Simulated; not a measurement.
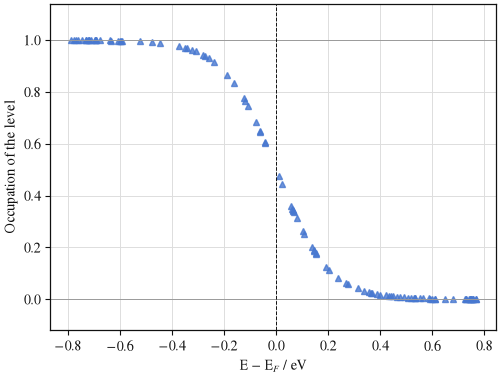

Occupations of the one-electron levels of the k mesh against their energy, from a run on TaRe, space group Cmmm (No. 65), 2 atoms in the cell, with the program.

Which smearing scheme was used (Fermi-Dirac, Gaussian, Methfessel-Paxton or cold), and about what width?

Answer. Fermi-Dirac smearing with a width of 0.1 eV. The occupations stay between 0 and 1 and have long exponential tails; the slope at the Fermi level is 1/(4 × width).

Time and hardware: the run behind this (2 atoms in its input) took 2.6 s of wall time on one thread of Arm Neoverse V2. The host was shared, and the program was a development build.
